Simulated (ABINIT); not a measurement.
# The band structure of Be₂C

Be₂C (space group Fm3̄m, No. 225), with a = 4.330 Å. These bands were calculated in ABINIT with the PBE functional (a plane-wave cutoff of 1034 eV). Dots are the computed points. Zero is the top of the valence band.

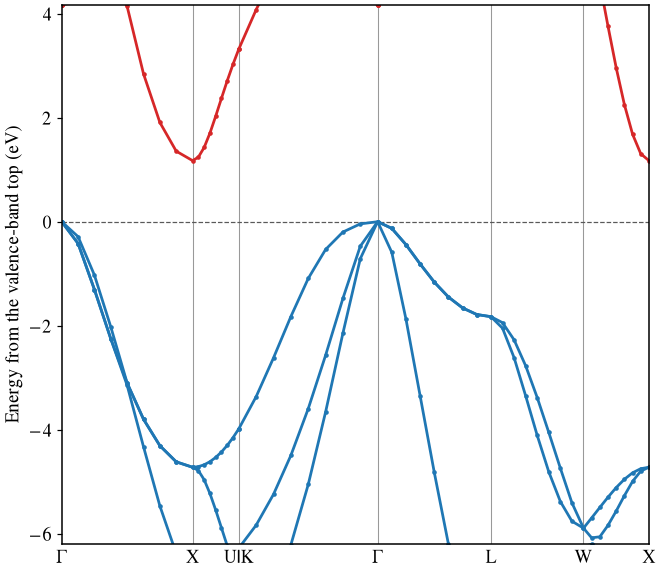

**Where on the path does the valence band peak?** At Γ.

**Where does the lowest empty state lie?** At X.

**Is the gap on this path direct, and how large is it?** Indirect, 1.17 eV; the smallest vertical gap is 4.17 eV.

Gaps from PBE tend to fall short of measured ones, often by a third or more.

Measured cost of this study's runs, whether or not they are used above (ABINIT, PBE, Be2C, 3 atoms, cutoff 38 Ha), all on 1 thread of Intel Xeon Platinum 8259CL at 2.50GHz (Skylake/Cascade Lake), shared host:

| run | k-mesh | wall time |
| --- | --- | --- |
| SCF | 8×8×8 | 19 s |
| bands | – | 17 s |

Each time is that of one step. Some steps read the files of earlier runs, which need not all be listed here.
